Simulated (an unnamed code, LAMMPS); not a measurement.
# Electronic structure of Zn2+ FSI- in sulfolane and diethyl carbonate at 350 K (184 atoms)

What does DFT give for Zn2+ FSI- in sulfolane and diethyl carbonate at 350 K (184 atoms) as built?

Calculated with the unnamed code; Kohn-Sham DFT, PBE+D3(BJ), PAW (set soft_2), plane waves.

## (1) The structure

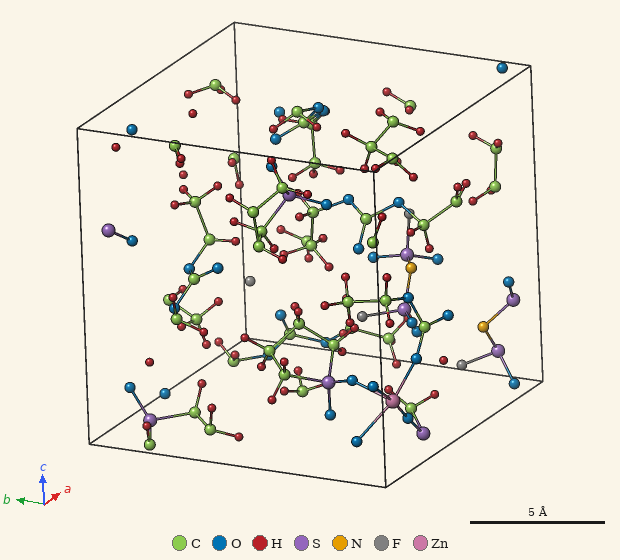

Start, viewed from a free direction; carbon green, oxygen blue, hydrogen red, sulfur purple, nitrogen orange, fluorine grey, zinc pink. Bonds to atoms that aren't drawn are left out. Some periodic images of atoms are drawn too.

The cell holds 184 atoms: 45 C, 33 O, 90 H, 9 S, 2 N, 4 F and 1 Zn. Cell: a = 12.576 Å, b = 12.576 Å, c = 12.576 Å, α = 90.0°, β = 90.0°, γ = 90.0°. 5 sulfolane, 5 diethyl carbonate, 1 Zn2+, 2 FSI- placed at random, at 1.35 g/cm³; overlaps pushed apart, then 10 ps at 550 K with divalent ions of Li, Roberts, Chakravorty and Merz (J. Chem. Theory Comput. 9, 2733 (2013)); MMFF94 bonds, angles, torsions, charges and radii (Halgren, J. Comput. Chem. 17, 490 (1996)) in harmonic and 12-6 forms; charges of ions scaled by 0.8. Snapshot after 30 ps at 350 K and fixed volume.

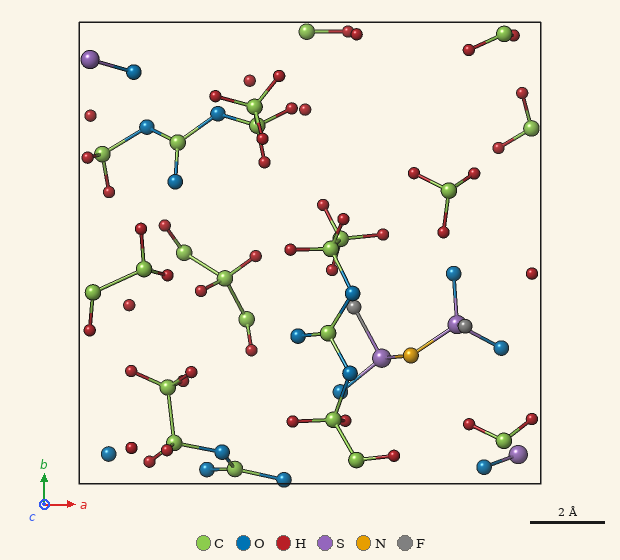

A slice 6 Å thick through the middle of the cell. Bonds to atoms that aren't drawn are left out.

Before any run, some limits are plain. The network of contacts between molecules at the start is that of the classical potential that made the cell, and needn't be the one that DFT or experiment would give. The density was typed from a rule of thumb and may lie off the real one at this temperature. Only the Γ point is sampled, in a cell whose shortest periodic width is 13 Å.

## (2) How the cell was made

A classical potential makes the cell, at a small fraction of what the same run would cost in DFT.

This step: classical MD, divalent ions of Li, Roberts, Chakravorty and Merz (J. Chem. Theory Comput. 9, 2733 (2013)); MMFF94 bonds, angles, torsions, charges and radii (Halgren, J. Comput. Chem. 17, 490 (1996)) in harmonic and 12-6 forms; charges of ions scaled by 0.8 (LAMMPS 22 Jul 2025 - Update 4).

in.lmp

```
# Zn2+ FSI- in sulfolane and diethyl carbonate
units real
atom_style full
boundary p p p
bond_style harmonic
angle_style harmonic
dihedral_style opls
improper_style harmonic
special_bonds lj 0 0 0.5 coul 0 0 0.75
read_data data.lmp
neigh_modify delay 0 every 1 check yes one 4000
comm_modify cutoff 12.0
timestep 0.5
thermo_style custom step time temp pe press density
thermo_modify norm yes
# push overlapping molecules apart
pair_style soft 2.6
pair_coeff * * 0.0
variable a equal ramp(1,60)
fix ad all adapt 1 pair soft a * * v_a
velocity all create 550 773786 mom yes dist gaussian
fix lim all nve/limit 0.03
fix lan all langevin 550 550 50 773787 zero yes
thermo 1000
run 3000 post no
unfix ad
pair_style lj/cut/coul/long 9.0
pair_modify mix arithmetic tail yes
pair_coeff 1 1 0.0678 3.3680   # C
pair_coeff 2 2 0.0763 3.0430   # O
pair_coeff 3 3 0.0678 3.4070   # C
pair_coeff 4 4 0.0763 2.9870   # O
pair_coeff 5 5 0.0216 2.5400   # H
pair_coeff 6 6 0.0763 3.0960   # O
# [... 22 lines left out ...]
compute msd all msd com yes
thermo 7500
fix md all nvt temp 350 350 100
run 30000 post no
print "== T350: mean square displacement over the hold $(c_msd[4]:%.2f) A^2"
unfix md
uncompute msd
write_dump all custom T350.dump id type xs ys zs modify sort id
```

Command:

```bash
$ lmp -in in.lmp -log none -nocite
```

Numbers of over 12 decimals in the logs are rounded to 6 here.

Output:

```text
LAMMPS (22 Jul 2025 - Update 4)
Reading data file ...
  orthogonal box = (0 0 0) to (12.57626 12.57626 12.57626)
  184 atoms
  orthogonal box = (0 0 0) to (12.57626 12.57626 12.57626)
  176 bonds
  321 angles
  357 dihedrals
  5 impropers
   Step          Time           Temp          PotEng         Press         Density
         0   0              550            0.35005544    -538.18987      1.3500007
      1000   500            516.49672      1.8301171      24638.552      1.3500007
      2000   1000           522.64336      1.9211068      33237.266      1.3500007
      3000   1500           499.72199      1.9251863      27033.427      1.3500007
Loop time of 0.37775 s on 1 MPI rank(s) for 3000 steps with 184 atoms
PPPM initialization ...
  G vector (1/distance) = 0.30262719
  grid = 8 8 8
  estimated relative force accuracy = 2.4235879e-05
   Step          Time           Temp          PotEng         Press         Density
      3000   1500           499.72199     -0.50433087     6372.3661      1.3500007
      3100   1550           499.72199     -3.560202       8899.2504      1.3500007
      3200   1600           499.72199     -3.7975272      8341.0808      1.3500007
      3300   1650           499.72199     -3.916431       8667.1558      1.3500007
Loop time of 0.477702 s on 1 MPI rank(s) for 300 steps with 184 atoms
[... 2 lines left out ...]
  Energy initial, next-to-last, final =
    -0.504330870971871  -3.91504551084205  -3.91643100646765
  Force two-norm initial, final = 668.21065 24.116556
  Iterations, force evaluations = 300 573
   Step          Time           Temp          PotEng         Press         Density
         0   0              550           -3.916431       9297.4478      1.3500007
      1000   500            525.31181     -2.621083       12015.837      1.3500007
      2000   1000           550.69076     -2.6137311      716.36052      1.3500007
Loop time of 1.19275 s on 1 MPI rank(s) for 2000 steps with 184 atoms
   Step          Time           Temp          PotEng         Press         Density
      2000   1000           550.69076     -2.6137311      716.36052      1.3500007
[... 5 lines left out ...]
Loop time of 6.3523 s on 1 MPI rank(s) for 10000 steps with 184 atoms
   Step          Time           Temp          PotEng         Press         Density
[... 4 lines left out ...]
Loop time of 3.07212 s on 1 MPI rank(s) for 5000 steps with 184 atoms
   Step          Time           Temp          PotEng         Press         Density
[... 2 lines left out ...]
     30000   29000          385.36292     -3.1245419     -2022.0052      1.3500007
     37500   36500          381.98484     -3.06635        2553.2819      1.3500007
     45000   44000          375.99869     -3.0576113      10915.912      1.3500007
     47000   46000          341.09464     -3.2270924      4147.6191      1.3500007
Loop time of 18.6395 s on 1 MPI rank(s) for 30000 steps with 184 atoms
== T350: mean square displacement over the hold 8.81 A^2
```

Elapsed: 30 s, on 1 thread of Arm Neoverse V2, shared host; peak memory 0.13 GiB.

The input also reads data.lmp (atoms, bonds and types; not printed here).

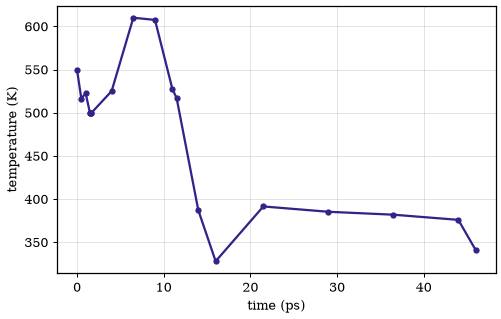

Temperature against time.

(Part 1 of 3 ends here.)

[Logs are printed without paths, hosts, clocks, repeated set-up lines and the standing remarks that a program may print on its own settings, such as how far it seeks lower states.]

[Hosts, paths, dates, database ids (printed as entryN), source tags and the programs' standing remarks are cut or masked in the printed files.]

[The MMFF94 radii named for the starting cell were scaled by 0.96; in molecules described by MMFF94, hydrogen bound to N, O or S took a small fixed 12-6 site in their place.]
